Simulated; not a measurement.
**The (211) face of fcc Al (24-atom slab): surface electronic structure**

Wanted: the bands by layer, the work function or ionisation potential, and valence spectra of the (211) face of fcc Al (24-atom slab).

Method: DFT, PBEsol, plane-wave PAW, default files, scalar-relativistic.

**1. The structure**

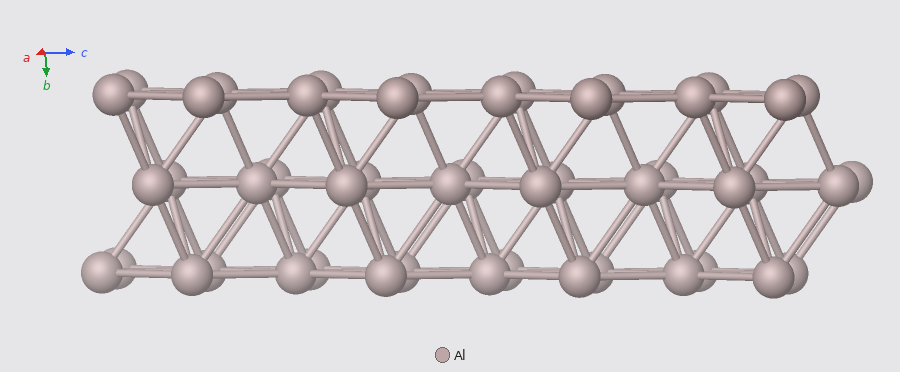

Start, viewed from the side, with the c axis across the page; aluminium light grey. 2×1×1 cells are drawn.

The cell holds 24 atoms: 24 Al. Its edges and angles: a = 2.864 Å, b = 9.055 Å, c = 35.012 Å, α = 90.0°, β = 90.0°, γ = 129.2°. It derives from Al. How the cell was made: stoichiometric; both faces alike. Regions: L1, 1 atom (1 Al); L2, 1 atom (1 Al); L3, 1 atom (1 Al); mid, 4 atoms (4 Al); rest, 17 atoms (17 Al). Vacuum lies along c.

**2. Relaxing the atoms**

Levels and vacuum steps follow bond lengths, so the atoms are relaxed first. 10 atoms are held to stand for the bulk.

input.yaml

```yaml
crystal:
  lattice:
    - [2.8635066922, 0.0, 0.0]
    - [-5.7270133843, 7.0141302708, 0.0]
    - [0.0, 0.0, 35.0123331348]
  atoms:
    - { symbol: Al, position: [0.041666667, 0.520833333, 0.771509086] }
    - { symbol: Al, position: [0.875, 0.1875, 0.7478996] }
    - { symbol: Al, position: [0.708333333, 0.854166667, 0.724290115] }
    - { symbol: Al, position: [0.541666667, 0.520833333, 0.700680629] }
    - { symbol: Al, position: [0.375, 0.1875, 0.677071143] }
    - { symbol: Al, position: [0.208333333, 0.854166667, 0.653461657] }
    - { symbol: Al, position: [0.041666667, 0.520833333, 0.629852172] }
    - { symbol: Al, position: [0.875, 0.1875, 0.606242686] }
    - { symbol: Al, position: [0.708333333, 0.854166667, 0.5826332] }
    - { symbol: Al, position: [0.541666667, 0.520833333, 0.559023714] }
    - { symbol: Al, position: [0.375, 0.1875, 0.535414229] }
    - { symbol: Al, position: [0.208333333, 0.854166667, 0.511804743] }
    - { symbol: Al, position: [0.041666667, 0.520833333, 0.488195257] }
    - { symbol: Al, position: [0.875, 0.1875, 0.464585771] }
    - { symbol: Al, position: [0.708333333, 0.854166667, 0.440976286] }
    - { symbol: Al, position: [0.541666667, 0.520833333, 0.4173668] }
    - { symbol: Al, position: [0.375, 0.1875, 0.393757314] }
    - { symbol: Al, position: [0.208333333, 0.854166667, 0.370147828] }
    - { symbol: Al, position: [0.041666667, 0.520833333, 0.346538343] }
    - { symbol: Al, position: [0.875, 0.1875, 0.322928857] }
    - { symbol: Al, position: [0.708333333, 0.854166667, 0.299319371] }
    - { symbol: Al, position: [0.541666667, 0.520833333, 0.275709885] }
    - { symbol: Al, position: [0.375, 0.1875, 0.2521004] }
    - { symbol: Al, position: [0.208333333, 0.854166667, 0.228490914] }
kpoints:
  mp_grid: { grid: [14, 14, 1] }
scf:
  occupations: { method: fermi_dirac, width: 0.05 }
  n_extra_bands: 18
hamiltonian:
  xc: pbesol
  pseudopotentials: { kind: paw }
output:
  forces: true
  write_potential: true
  volumetric_format: []
relax:
  f_tol: 0.03
  max_steps: 45
  constraints: [{ sites: [7, 8, 9, 10, 11, 12, 13, 14, 15, 16] }]
```

Run with:

```bash
$ dft run input.yaml --threads 4 --pin off --max-ram 10240MiB --backend cpu --events-out ev --progress --plain --runs-dir out
```

Numbers of over 12 decimals in the logs are rounded to 6 here.

What it wrote:

```text
scf.n_extra_bands = 18 over 36 filled bands (N_el = 72.0): the run solves 54 bands
Engine: dft, aarch64-unknown-linux-gnu
Pseudopotentials: kind: paw
Pseudopotential: Al, paw, valence charge 3, recommended cutoff 420 eV (normal), Al.paw
Functional definition: PBEsol
  exchange = pbesol_x
  correlation = pbesol_c
Crystal: 24 atoms, lattice volume = 703.223 Å³
Basis set: ecut = 420 eV, 13775 PW (Γ), exchange–correlation on 40×128×480 points (8 copies of the dense FFT grid, shifted against one another)
Bands: 54, of which v1, the nominal top of the filled ones, is band 36 counted from 1 (35 counted from 0)
Symmetry: 4 space group operations
Space group: P21/m (ITA 11), of the structure as read, at distance tolerance 8.9e-5 Å
k-points: 64 of 196
Non-local potential: Al, projectors of the file, l = 0: 2, l = 1: 2, l = 2: 1
PAW form: soft (Blöchl's): semilocal exchange-correlation on the pseudo side does not see the compensation charge
PAW frozen core: Al, regenerated for the run's functional, and the local potential with it (the file was generated under x = pbe(κ = 0.804, μ = 0.219515), c = pbe(β = 0.066725))
PAW one-centre angular grid: Al, 110 points (default); XC on 64 Gauss nodes
Initial density: superposition of atomic densities (neutral atoms: chi_scale 0, normalization atom), corrected by the library's trained network
Initial wavefunctions: pseudopotential atomic-orbital guess
Functional: x = pbesol(κ = 0.804, μ = 0.123457), c = pbesol(β = 0.046)
SCF iter   1: F=—  HF=-12586.276590 eV  |F-HF|=—  |Δ(HF+E_count)|=         —  Δρ=9.51e-4  dr2=3.55e-2  ethr=1.77e-3  ⟨swp⟩=10.3  Hψ=21139  notcnv=0  defer=106
preconditioner: auto → LDOS  [metal: Δε(μ)=0.010 eV  Ē_g=6.074 eV  σ=0.050 eV  W_gap=0.05  n_scr=68 (ndim 8)  ℏωp=11.9 eV  f_vac=0.357  D(μ)=11.26/eV (n_scr^D=52)  β→1.0]
SCF iter   2: F=—  HF=-12586.280596 eV  |F-HF|=—  |Δ(HF+E_count)|=   4.01e-3  Δρ=2.16e-4  dr2=1.01e-3  ethr=4.93e-5  ⟨swp⟩=3.1  Hψ=7040  notcnv=0  defer=272
SCF iter   3: F=—  HF=-12586.280873 eV  |F-HF|=—  |Δ(HF+E_count)|=   2.76e-4  Δρ=6.19e-5  dr2=8.17e-5  ethr=1.40e-6  ⟨swp⟩=2.5  Hψ=5768  notcnv=0  defer=272
iter 4 did not close the SCF: its close was put off for the readings that it lacked (scf_convergence_deferred on its scf_iter line)
SCF iter   4: F=-12586.280866 eV  HF=-12586.280868 eV  |F-HF|=2.67e-6  |Δ(HF+E_count)|=   4.40e-6  Δρ=1.82e-5  dr2=6.29e-6  ethr=1.14e-7  ⟨swp⟩=2.7  Hψ=6232  notcnv=0  defer=272
iter 5 did not close the SCF: its close was put off for the readings that it lacked (scf_convergence_deferred on its scf_iter line)
SCF iter   5: F=-12586.280868 eV  HF=-12586.280868 eV  |F-HF|=4.69e-8  |Δ(HF+E_count)|=   8.25e-8  Δρ=4.50e-6  dr2=3.50e-7  ethr=8.74e-9  ⟨swp⟩=2.6  Hψ=5980  notcnv=0  defer=272
SCF iter   6: F=-12586.280868 eV  HF=-12586.280868 eV  |F-HF|=1.87e-8  |Δ(HF+E_count)|=   1.56e-7  Δρ=1.17e-6  dr2=2.80e-8  ethr=4.86e-10  ⟨swp⟩=10.0  Hψ=28107  notcnv=0
SCF 1 converged in 6 iterations: F = -12586.280868 eV  dr2 = 2.80e-8
  greatest PAW one-centre occupation: 0.489 electrons in one spin orbital (limit 2), on the Al atom at site 23 (counted from 0), in its partial waves of l = 0
relax step   1: F+E_penalty+E_count = -12586.28086849 eV  Δ(F+E_penalty+E_count) = +0.000e0 eV  max|allowed force component| = 2.333e-1 eV/Å  Δτ_max = 0.0000 Å  (6 SCF iters, dr2 threshold 2.25e-5 eV, accepted)
Initial density: handed on by an earlier stage of this run
Initial wavefunctions: those handed on with the density
iter 1 solved again at ethr=2.01e-4 eV; its pass at ethr=3.10e-3 eV (dr2=1.45e-1 eV) is discarded
SCF iter   1: F=—  HF=-12586.368127 eV  |F-HF|=—  |Δ(HF+E_count)|=         —  Δρ=1.94e-3  dr2=1.42e-1  ethr=2.01e-4  ⟨swp⟩=2.1  Hψ=15194  notcnv=0  defer=308
preconditioner: auto → LDOS  [metal: Δε(μ)=0.003 eV  Ē_g=6.122 eV  σ=0.050 eV  W_gap=0.01  n_scr=68 (ndim 8)  ℏωp=11.9 eV  f_vac=0.362  D(μ)=10.55/eV (n_scr^D=48)  β→1.0]
SCF iter   2: F=—  HF=-12586.350288 eV  |F-HF|=—  |Δ(HF+E_count)|=   1.78e-2  Δρ=5.96e-4  dr2=9.58e-3  ethr=1.97e-4  ⟨swp⟩=2.3  Hψ=5139  notcnv=0  defer=308
SCF iter   3: F=—  HF=-12586.350112 eV  |F-HF|=—  |Δ(HF+E_count)|=   1.76e-4  Δρ=1.55e-4  dr2=6.10e-4  ethr=1.33e-5  ⟨swp⟩=2.1  Hψ=4981  notcnv=0  defer=308
SCF iter   4: F=—  HF=-12586.350206 eV  |F-HF|=—  |Δ(HF+E_count)|=   9.43e-5  Δρ=3.51e-5  dr2=3.86e-5  ethr=8.47e-7  ⟨swp⟩=2.2  Hψ=5555  notcnv=0  defer=308
SCF iter   5: F=-12586.350208 eV  HF=-12586.350208 eV  |F-HF|=1.83e-7  |Δ(HF+E_count)|=   1.87e-6  Δρ=9.29e-6  dr2=1.29e-6  ethr=4.72e-9  ⟨swp⟩=14.1  Hψ=31897  notcnv=0
SCF 2 converged in 5 iterations: F = -12586.350208 eV  dr2 = 1.29e-6
  Residual-converged pass: ⟨swp⟩=1.0  Hψ=3713  notcnv=0  max |occ|·‖R‖ = 7.1e-9 eV (tolerance 1.0e-8 eV)  dr2=1.29e-6  dr2_onsite=1.25e-8  max |Δocc| = 1.0e-10
  greatest PAW one-centre occupation: 0.486 electrons in one spin orbital (limit 2), on the Al atom at site 23 (counted from 0), in its partial waves of l = 0
relax step   2: F+E_penalty+E_count = -12586.35020796 eV  Δ(F+E_penalty+E_count) = -6.934e-2 eV  max|allowed force component| = 4.263e-2 eV/Å  Δτ_max = 0.1483 Å  (5 SCF iters, dr2 threshold 3.40e-6 eV, accepted)
SCF iter   1: F=—  HF=-12586.353581 eV  |F-HF|=—  |Δ(HF+E_count)|=         —  Δρ=4.33e-4  dr2=3.03e-3  ethr=8.51e-5  ⟨swp⟩=2.6  Hψ=7751  notcnv=0  defer=319
preconditioner: auto → LDOS  [metal: Δε(μ)=0.006 eV  Ē_g=6.117 eV  σ=0.050 eV  W_gap=0.03  n_scr=68 (ndim 8)  ℏωp=11.9 eV  f_vac=0.362  D(μ)=10.67/eV (n_scr^D=48)  β→1.0]
SCF iter   2: F=—  HF=-12586.352916 eV  |F-HF|=—  |Δ(HF+E_count)|=   6.65e-4  Δρ=1.36e-4  dr2=3.10e-4  ethr=4.21e-6  ⟨swp⟩=2.8  Hψ=7201  notcnv=0  defer=313
SCF iter   3: F=—  HF=-12586.352904 eV  |F-HF|=—  |Δ(HF+E_count)|=   1.14e-5  Δρ=3.33e-5  dr2=2.68e-5  ethr=4.31e-7  ⟨swp⟩=2.6  Hψ=5332  notcnv=0  defer=313
SCF iter   4: F=—  HF=-12586.353030 eV  |F-HF|=—  |Δ(HF+E_count)|=   1.25e-4  Δρ=6.88e-6  dr2=7.75e-7  ethr=3.73e-8  ⟨swp⟩=2.3  Hψ=5661  notcnv=0  defer=313
SCF iter   5: F=-12586.353030 eV  HF=-12586.353030 eV  |F-HF|=1.53e-8  |Δ(HF+E_count)|=   2.36e-7  Δρ=1.84e-6  dr2=6.63e-8  ethr=1.39e-10  ⟨swp⟩=12.5  Hψ=27682  notcnv=0
SCF 3 converged in 5 iterations: F = -12586.353030 eV  dr2 = 6.63e-8
relax step   3: F+E_penalty+E_count = -12586.35302976 eV  Δ(F+E_penalty+E_count) = -2.822e-3 eV  max|allowed force component| = 1.083e-2 eV/Å  Δτ_max = 0.0234 Å  (5 SCF iters, accepted)
NSCF: frozen V_eff on 64 k-points
the band table was solved once a step of the walk had ended and its energy, with any forces and stress, was formed, with the checks that follow a solve (25990 applications of the Hamiltonian). They found nothing against the state; the energy, forces and stress were not computed again (output.eigenvalues in the input reference)
WARN: The input density's exchange-correlation potential varies sharply where the density is thin. Do not read a vacuum level from v_tot or v_xc, or from such a field of the output density. On a cell that repeats whose density bears no net charge and no dipole along the vacuum's axis use v_es (v_loc + v_h of the components); under efield.dipole_correction with no amplitude use v_es + v_field, which holds any external [...]
SCF converged after 5 iterations
Free energy (F): -12586.353030 eV
Harris-Foulkes:  -12586.353030 eV  (|F-HF|=1.53e-8)
Internal energy: -12586.265744 eV  (E = F + TS)
E sigma→0 (E₀):  -12586.309387 eV
Entropy (-TS):   -0.087286 eV (-3.637 meV/atom)
Fermi energy:    2.614161 eV
--- Per-component energies (eV) ---
  E_band       = -118.936585
  E_kinetic    = 537.015951
  E_local      = -25643.879515  (includes V_loc(G=0)·N_el)
  E_nonlocal   = 250.442553
  E_hartree    = 12757.219874
  E_xc         = -938.583529
  E_vxc        = -690.458657  (∫ρ·V_xc dr)
  E_paw        = -10912.661645  (= ΣΔE_a)
  E_vpaw       = -86.479018  (= ΣTr[D̂ρ^β])
  E_aug_tail   = -0.000060  (compensation charges beyond the density's cutoff)
  E_ewald      = 11363.721291
  E_core_change = 0.459337  (= ΣΔE_core)
  E_smearing   = -0.087286  (= −TS)
  E_closure    = 0.000000  (closes the sum)
  Σ components = -12586.353030   (vs F -12586.353030, Δ=0.00e0)
--- Forces (eV/Å), atoms counted from 1 ---
  atom   1  Al    -0.00000000    -0.00210490     0.00230741
  atom   2  Al     0.00000000     0.00390140    -0.00404887
  atom   3  Al     0.00000000     0.00461379    -0.00142964
  atom   4  Al    -0.00000000    -0.01083316     0.00038241
  atom   5  Al     0.00000000     0.00801218     0.00797458
  atom   6  Al     0.00000000     0.00363082    -0.00075442
  atom   7  Al    -0.00000000    -0.00536147     0.00588834
  atom   8  Al    -0.00000000    -0.03172531    -0.13442214
  atom   9  Al     0.00000000     0.00249696    -0.01643206
  atom  10  Al     0.00000000     0.00672860    -0.07778871
  atom  11  Al    -0.00000000    -0.00359853    -0.00440393
  atom  12  Al    -0.00000000    -0.00883145    -0.01964780
  atom  13  Al     0.00000000     0.00883145     0.01964780
  atom  14  Al     0.00000000     0.00359853     0.00440393
  atom  15  Al    -0.00000000    -0.00672860     0.07778871
  atom  16  Al    -0.00000000    -0.00249696     0.01643206
  atom  17  Al     0.00000000     0.03172531     0.13442214
  atom  18  Al     0.00000000     0.00536147    -0.00588834
  atom  19  Al    -0.00000000    -0.00363082     0.00075442
  atom  20  Al    -0.00000000    -0.00801218    -0.00797458
  atom  21  Al     0.00000000     0.01083316    -0.00038241
  atom  22  Al    -0.00000000    -0.00461379     0.00142964
  atom  23  Al    -0.00000000    -0.00390140     0.00404887
  atom  24  Al     0.00000000     0.00210490    -0.00230741
  max |Σ_I F_I| component: 1.86e-17 eV/Å
--- Band table (eV; the first three rows and the last of 64) ---
  k-point 0: bands = [... 32 lower, 3.1678, 3.1697, 3.3786, 3.3790, 3.6048, 3.7435, 3.7564, 3.9363, ... 14 higher]
  k-point 1: bands = [... 32 lower, 2.5985, 2.8403, 3.0607, 3.5466, 3.6052, 3.8710, 3.9902, 4.1643, ... 14 higher]
  k-point 2: bands = [... 32 lower, 2.2991, 2.3994, 2.7847, 3.1228, 3.6198, 3.6619, 3.8529, 4.4580, ... 14 higher]
  k-point 63: bands = [... 32 lower, 2.2011, 2.2011, 2.4715, 2.4715, 2.8768, 2.8768, 2.9241, 2.9241, ... 14 higher]
--- Relaxed structure (3 steps of the walk, 3 accepted, 0 SCFs on fresh bases) ---
  F+E_penalty+E_count = -12586.35302976 eV   max|allowed force component| = 1.083e-2 eV/Å
  atoms:
    - { symbol: Al, position: [0.034368, 0.517184, 0.766843] }
    - { symbol: Al, position: [0.884586, 0.192293, 0.745042] }
    - { symbol: Al, position: [0.716604, 0.858302, 0.725991] }
    - { symbol: Al, position: [0.546751, 0.523376, 0.697584] }
    - { symbol: Al, position: [0.377164, 0.188582, 0.675243] }
    - { symbol: Al, position: [0.210074, 0.855037, 0.653481] }
    - { symbol: Al, position: [0.045379, 0.522690, 0.628661] }
    - { symbol: Al, position: [0.875, 0.187500, 0.606242686] }
    - { symbol: Al, position: [0.708333, 0.854166667, 0.5826332] }
    - { symbol: Al, position: [0.541666666, 0.520833333, 0.559024] }
    - { symbol: Al, position: [0.375, 0.1875, 0.535414229] }
    - { symbol: Al, position: [0.208333, 0.854166667, 0.511804743] }
    - { symbol: Al, position: [0.041667, 0.520833333, 0.488195] }
    - { symbol: Al, position: [0.875, 0.187500, 0.464586] }
    - { symbol: Al, position: [0.708333, 0.854166667, 0.440976286] }
    - { symbol: Al, position: [0.541666666, 0.520833333, 0.4173668] }
    - { symbol: Al, position: [0.375, 0.1875, 0.393757] }
    - { symbol: Al, position: [0.204621, 0.852310, 0.371339] }
    - { symbol: Al, position: [0.039926, 0.519963, 0.346519] }
    - { symbol: Al, position: [0.872836, 0.186418, 0.324757] }
    - { symbol: Al, position: [0.703249, 0.851624, 0.302416] }
    - { symbol: Al, position: [0.533396, 0.516698, 0.274009] }
    - { symbol: Al, position: [0.365414, 0.182707, 0.254958] }
    - { symbol: Al, position: [0.215632, 0.857816, 0.233157] }
```

Run time: 2.3 min. Hardware: 4 threads of Arm Neoverse V2, shared host; peak memory 2.5 GiB; 8.9 min of CPU time.

Step by step:

```
step  energy less that of the first step (eV)  largest force component (eV/Å)
   1                                   0.0000                          0.2333
   2                                  -0.0693                          0.0426
   3                                  -0.0722                          0.0108
```

Forces are held to the 4 operations that the run works with; a distortion that breaks them can't arise in this run.

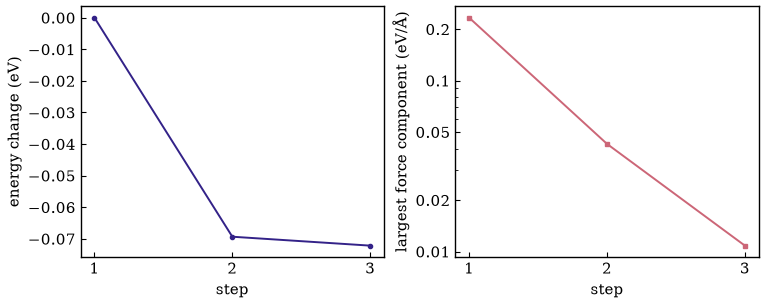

Energy and largest force along the relaxation.

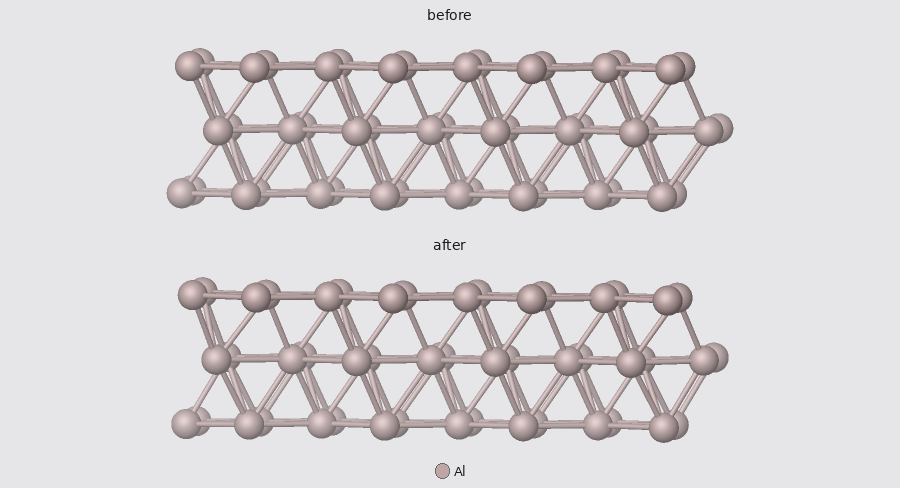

The structure before and after the relaxation, drawn at the same scale.

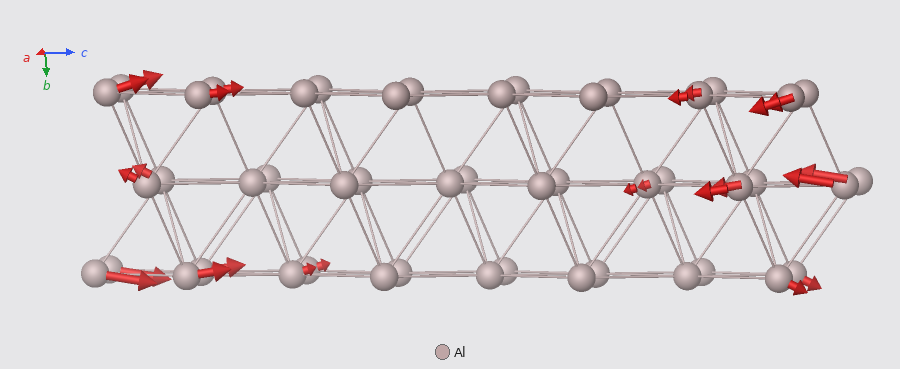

Displacements in the relaxation, exaggerated; the longest in the cell stands for 0.17 Å. 2×1×1 cells are drawn.

The atoms that moved most (Å):

```
atom     dx      dy      dz  length
 Al1  0.000  -0.026  -0.163   0.165
Al24  0.000   0.026   0.163   0.165
 Al4  0.000   0.018  -0.108   0.110
Al21  0.000  -0.018   0.108   0.110
 Al2  0.000   0.034  -0.100   0.106
Al23  0.000  -0.034   0.100   0.106
Al22  0.000  -0.029  -0.060   0.066
 Al3  0.000   0.029   0.060   0.066
```

Numbers from this step:

```yaml
free_energy: -12586.3530 eV
energy_at_zero_smearing: -12586.3094 eV
smearing_term_ts: 0.08729 eV
fermi_energy: 2.614 eV
symmetry_operations: 4
work_function_upper_face: 4.228 eV
work_function_lower_face: 4.228 eV
```

The relaxation ends 3.0 meV an atom lower, with a largest force component of 0.011 eV/Å on the free atoms.

[end of part 1 of 3]

[Logs are printed without paths, hosts, clocks, repeated set-up lines and the standing remarks that a program may print on its own settings, such as how far it seeks lower states.]

[Hosts, paths, dates, database ids (printed as entryN), source tags and the programs' standing remarks are cut or masked in the printed files.]

[Maps of the electrostatic potential energy from the program leave out the sawtooth potential of an applied field or a dipole correction, so their vacuum need not be flat; work functions include it.]
